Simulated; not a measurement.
# Electron bands of TiSi₂

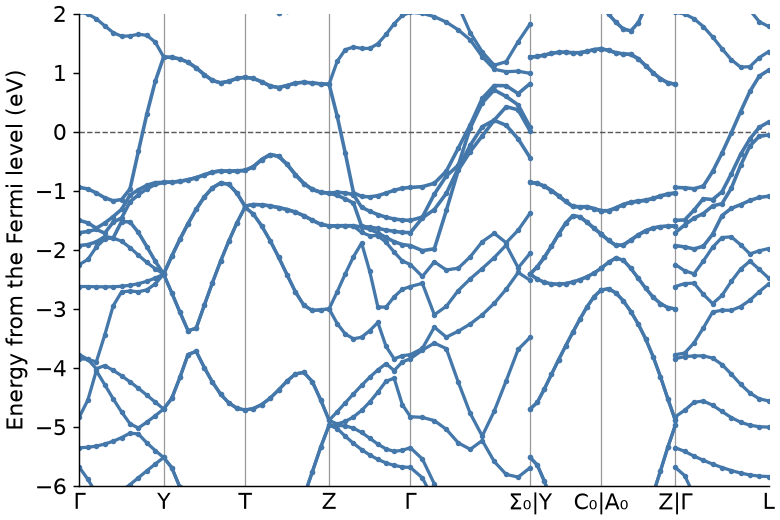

Zhiqinite (TiSi₂) (space group Fddd, No. 70); a = 4.773 Å, b = 8.236 Å and c = 8.523 Å. These bands were computed with PBEsol (a plane-wave cutoff of 420 eV and 10 × 10 × 10 k-points). Dots are the computed points. Zero is the Fermi level.

There is no gap: four bands pass through the Fermi level on the path. The lowest of them runs from −2.41 eV at Y to 0.19 eV between Σ₀ and Γ (about 30 % of the way from Σ₀). Another, higher up, runs from −1.72 eV between Γ and Y (about 30 % of the way from Γ) to 0.42 eV between Σ₀ and Γ (about 20 % of the way from Σ₀).

Run time: 46 s on 2 threads of Arm Neoverse V2, shared host (SCF, bands and DOS, PBEsol, TiSi2, 6 atoms, k-mesh 10×10×10, cutoff 420 eV, dense mesh 16×16×16).
